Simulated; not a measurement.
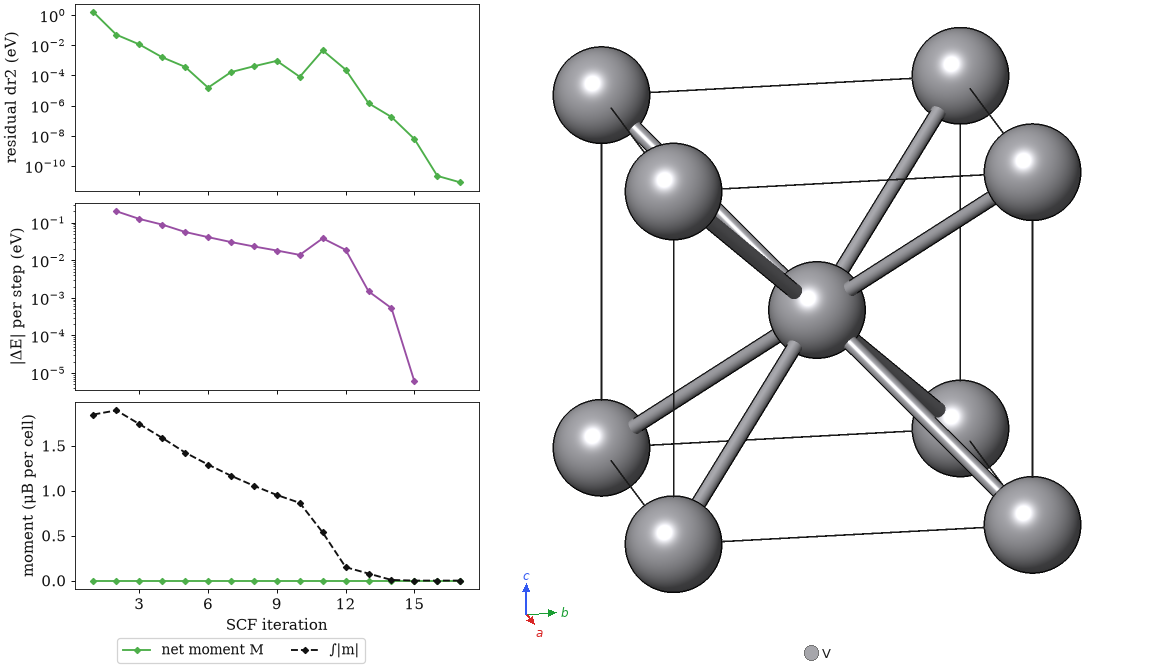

Beside the plot: the structure in its conventional cell.

Plot: SCF iterations of a calculation: density residual dr2, step-to-step change of the Harris–Foulkes energy, magnetic moments. The run: V (Im-3m, 2 atoms in the cell), by DFT, PBE, PAW, plane waves, scalar-relativistic; cutoff 420 eV, 8×8×8 k-mesh, Gaussian smearing of 0.1 eV, collinear spins. Setting under test: opposed moments ↑↓, no search for lower states. Energy differences below 3 × 10⁻⁶ eV aren't drawn. dr2 is the charge part; the magnetisation has a residual of its own.

Converged, in 17 iterations. The residual falls unevenly and jumps up by a factor of two or more 4 times on the way down, most sharply at step 11 (by a factor of about 60). The program keeps the magnetisation out of the quasi-Newton mixer until iteration 9 and then restarts the mixer with it. The program put off closing at iteration 15, as the moment had not settled. The residual starts near 2 and ends near 8 × 10⁻¹² eV. The net moment stays at 0.00 μB per cell. ∫|m| ends at 0.0 μB, so the magnetism dies out.

The run behind this (2 atoms in its input) took 0.89 s on 2 threads (processor not recorded). The program was a development build.
